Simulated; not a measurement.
## Run report: Y₂AlSi₂, single-point calculation

- system: Y₂AlSi₂ (Immm, 5 atoms in the cell)
- method: DFT, r2SCAN, dispersion d4, plane waves, PAW, Ueff = 4 eV on Y d, no spin polarisation

The structure derives from an entry of the Crystallography Open Database. Figures and captions count atoms from 1; the log counts them from 0 in places.

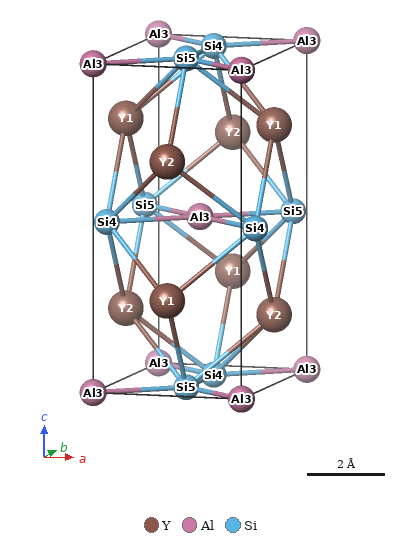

*The structure as given in the input (ball-and-stick view of the cell 2 times as large as that of the calculation, set on its symmetry axes, seen slightly off an axis; atoms are numbered from 1 in the order of the input).*

### The input
```yaml
crystal:
  lattice:
    - [-2.0249998588, 2.8739997995, 4.3314996979]
    - [2.0249998588, -2.8739997995, 4.3314996979]
    - [2.0249998588, 2.8739997995, -4.3314996979]
  atoms:
    - { symbol: "Y", position: [0.28855, 0.78855, 0.5] }
    - { symbol: "Y", position: [0.71145, 0.21145, 0.5] }
    - { symbol: Al, position: [0.0, 0.0, 0.0] }
    - { symbol: Si, position: [0.7102, 0.5, 0.2102] }
    - { symbol: Si, position: [0.2898, 0.5, 0.7898] }
basis:
  ecutwfc: 500
  ecutrho_ratio: 6
kpoints:
  mp_grid: { grid: [8, 8, 8] }
hamiltonian:
  xc: r2scan
  dispersion: d4
  hubbard: { sites: [{ species: "Y", l: d, u_eff: 4.0 }], double_counting: fll }
scf:
  occupations: { method: gaussian, width: 0.05 }
output:
  forces: true
  stress: true
```

Hardware: 8 threads of Arm Neoverse N1, 24 GiB of memory available, shared host.

Launch command:
```bash
dft run input.yaml --threads 8 --pin off --max-ram 15360MiB --backend cpu --events-out ev --progress --plain --runs-dir out
```

### Output
```
Y: projections on atomic orbitals take those of the free atom [Ar 3d10] 4s2 4p6 4d1 5s2, of charge +0.00 (hamiltonian.pseudopotentials.projection_atoms); the dataset's partial waves leave at most 3.7e-6 of an orbital's norm unspanned inside its sphere
Al: projections on atomic orbitals take those of the free atom [Ne] 3s2 3p1, of charge +0.00 (hamiltonian.pseudopotentials.projection_atoms); the dataset's partial waves leave at most 3.3e-8 of an orbital's norm unspanned inside its sphere
Si: projections on atomic orbitals take those of the free atom [Ne] 3s2 3p2, of charge +0.00 (hamiltonian.pseudopotentials.projection_atoms); the dataset's partial waves leave at most 6.1e-8 of an orbital's norm unspanned inside its sphere
Engine: dft, aarch64-unknown-linux-gnu
Pseudopotentials: kind: paw
Pseudopotential: Y, paw, valence charge 11, recommended cutoff 500 eV (meta_gga), Y.paw
Pseudopotential: Al, paw, valence charge 3, recommended cutoff 500 eV (meta_gga), Al.paw
Pseudopotential: Si, paw, valence charge 4, recommended cutoff 500 eV (meta_gga), Si.paw
Functional definition: r2SCAN
  parameter k0 = 0.174
  parameter k1 = 0.065
  parameter a1 = 4.9479
  exchange = r2scan_x(k0 = k0, k1 = k1, a1 = a1)
  correlation = r2scan_c
Crystal: 5 atoms, lattice volume = 100.835 Å³
Basis set: ecut = 500 eV, 2571 PW (Γ), exchange–correlation on 200×200×200 points (64 copies of the dense FFT grid, shifted against one another)
Bands: 22, of which v1, the nominal top of the filled ones, is band 17 counted from 1 (16 counted from 0)
Symmetry: 8 space group operations
Space group: Immm (ITA 71), of the structure as read, at distance tolerance 4.7e-5 Å
k-points: 95 of 512
Non-local potential: Y, projectors of the file, l = 0: 3, l = 1: 2, l = 2: 2, l = 3: 1
Non-local potential: Al, projectors of the file, l = 0: 2, l = 1: 2, l = 2: 1
Non-local potential: Si, projectors of the file, l = 0: 2, l = 1: 2, l = 2: 2
PAW form: soft (Blöchl's): semilocal exchange-correlation on the pseudo side does not see the compensation charge
PAW frozen core: Y, regenerated for the run's functional (the file was generated under x = pbe(κ = 0.804, μ = 0.2195149727645171), c = pbe(β = 0.06672455060314922))
PAW frozen core: Al, regenerated for the run's functional (the file was generated under x = pbe(κ = 0.804, μ = 0.2195149727645171), c = pbe(β = 0.06672455060314922))
PAW frozen core: Si, regenerated for the run's functional (the file was generated under x = pbe(κ = 0.804, μ = 0.2195149727645171), c = pbe(β = 0.06672455060314922))
PAW one-centre angular grid: Y, 590 points (default); XC on 160 Gauss nodes
PAW one-centre angular grid: Al, 302 points (default); XC on 160 Gauss nodes
PAW one-centre angular grid: Si, 302 points (default); XC on 160 Gauss nodes
Initial density: superposition of atomic densities (chi_scale 0.1, normalization cell, long waves kept (reshape's long-wave potential 0.00 eV rms))
Initial wavefunctions: pseudopotential atomic-orbital guess
Functional: x = r2scan, c = r2scan; τ floored in thin density (d = 2e-4 eV/Å³)
SCF iter   1: F=—  HF=-9535.375914 eV  |F-HF|=—  |Δ(HF+E_count)|=         —  Δρ=2.92e-2  dr2=1.54e0  dr2_τ=4.17e-2  ethr=3.10e-3  ⟨swp⟩=6.7  Hψ=11172  notcnv=0
preconditioner: auto → Kerker (q_TF=auto, 2.265 Å⁻¹)  [metal: Δε(μ)=0.017 eV  Ē_g=6.944 eV  σ=0.050 eV  W_gap=0.19  n_scr=16 (ndim 8)  ℏωp=15.2 eV  f_vac=0.000  D(μ)=2.57/eV (n_scr^D=14)]
SCF iter   2: F=—  HF=-9535.680415 eV  |F-HF|=—  |Δ(HF+E_count)|=   3.05e-1  Δρ=1.88e-2  dr2=5.54e-1  dr2_τ=8.42e-3  ethr=3.10e-3  ⟨swp⟩=3.0  Hψ=3827  notcnv=0  defer=109
SCF iter   3: F=—  HF=-9535.798964 eV  |F-HF|=—  |Δ(HF+E_count)|=   1.19e-1  Δρ=3.36e-3  dr2=1.67e-2  dr2_τ=5.62e-4  ethr=1.68e-3  ⟨swp⟩=3.4  Hψ=3753  notcnv=0  defer=109
SCF iter   4: F=—  HF=-9535.798117 eV  |F-HF|=—  |Δ(HF+E_count)|=   8.47e-4  Δρ=9.90e-4  dr2=1.03e-3  dr2_τ=1.62e-4  ethr=5.05e-5  ⟨swp⟩=2.6  Hψ=4137  notcnv=0  defer=112
SCF iter   5: F=—  HF=-9535.798521 eV  |F-HF|=—  |Δ(HF+E_count)|=   4.04e-4  Δρ=3.05e-4  dr2=1.47e-4  dr2_τ=1.90e-6  ethr=3.12e-6  ⟨swp⟩=2.2  Hψ=2837  notcnv=0  defer=112
SCF iter   6: F=—  HF=-9535.798555 eV  |F-HF|=—  |Δ(HF+E_count)|=   3.44e-5  Δρ=7.79e-5  dr2=1.07e-5  dr2_τ=2.37e-7  ethr=4.47e-7  ⟨swp⟩=2.0  Hψ=2790  notcnv=0  defer=112
SCF iter   7: F=—  HF=-9535.798517 eV  |F-HF|=—  |Δ(HF+E_count)|=   3.83e-5  Δρ=2.14e-5  dr2=6.04e-7  dr2_τ=6.44e-9  ethr=3.25e-8  ⟨swp⟩=2.0  Hψ=2820  notcnv=0  defer=112
SCF iter   8: F=-9535.798518 eV  HF=-9535.798518 eV  |F-HF|=7.61e-9  |Δ(HF+E_count)|=   7.27e-7  Δρ=5.54e-6  dr2=4.79e-8  dr2_τ=5.63e-10  ethr=3.03e-10  ⟨swp⟩=5.0  Hψ=7604  notcnv=0
SCF 1 converged in 8 iterations: F = -9535.798518 eV  dr2 = 4.79e-8
  greatest PAW one-centre occupation: 0.996 electrons in one spin orbital (limit 2), on the Y atom at site 1 (counted from 0), in its partial waves of l = 0
SCF converged after 8 iterations
Free energy (F): -9535.798518 eV
Harris-Foulkes:  -9535.798518 eV  (|F-HF|=7.61e-9)
Internal energy: -9535.795958 eV  (E = F + TS)
E sigma→0 (E₀):  -9535.797238 eV
Entropy (-TS):   -0.002560 eV (-0.512 meV/atom)
Fermi energy:    10.894493 eV
--- Per-component energies (eV) ---
  E_band       = -180.873167
  E_kinetic    = 717.901911
  E_local      = -1219.526442  (includes V_loc(G=0)·N_el)
  E_nonlocal   = 158.700566
  E_hartree    = 407.570093
  E_xc         = -479.771352
  E_vxc        = -579.708043  (∫ρ·V_xc dr)
  E_hubbard    = 6.392804  (on-site DFT+U / exact-exchange correction)
  E_vhub       = 4.788254  (the Hubbard potential's part of the band-sum identity)
  E_paw        = -7195.268026  (= ΣΔE_a)
  E_vpaw       = -107.245204  (= ΣTr[D̂ρ^β])
  E_aug_tail   = 0.000003  (compensation charges beyond the density's cutoff)
  E_vtau       = 29.079754  (kinetic-family band-sum trace: ∫τ·v_τ [+ j·A + Jᵃ·Aᵃ] dr)
  E_ewald      = -1930.695129
  E_disp       = -0.579505  (pairwise vdW)
  E_core_change = -0.520881  (= ΣΔE_core)
  E_smearing   = -0.002560  (= −TS)
  E_closure    = -0.000000  (closes the sum)
  Σ components = -9535.798518   (vs F -9535.798518, Δ=0.00e0)
--- Forces (eV/Å), atoms counted from 1 ---
  atom   1  Y      0.00000000     0.00000000    -0.07166718
  atom   2  Y      0.00000000     0.00000000     0.07166718
  atom   3  Al     0.00000000     0.00000000    -0.00000000
  atom   4  Si     0.00000000     0.07440300     0.00000000
  atom   5  Si     0.00000000    -0.07440300     0.00000000
  max |Σ_I F_I| component: 1.39e-17 eV/Å
--- Stress (GPa, compression-positive) ---
        5.185611       0.000000       0.000000
        0.000000       4.308602       0.000000
        0.000000       0.000000       6.148976
  P = ⅓ Tr σ = 5.2144 GPa (52.144 kbar)
Occupation matrices written to [file]
```

### Results in brief

- outcome: converged
- space group (tolerance 0.01 Å): Immm (71)
- electrons treated: 33
- free energy: −9535.7985 eV
- Fermi energy: 10.894 eV
- pressure: 5.21 GPa
- largest force (length of the vector): 0.074 eV/Å
- wall time: 8.2 s (CPU time 61 s)
- peak memory: 1.4 GiB

### Notes

Settings chosen away from the usual ones: hamiltonian.dispersion = "d4", hamiltonian.hubbard = {"sites": [{"species": "Y", "l": "d", "u_eff": 4.0}], "double_counting": "fll"}, basis.ecutrho_ratio = 6. The cell is under a pressure of 5.2 GPa at this level, so it is not at its equilibrium volume.
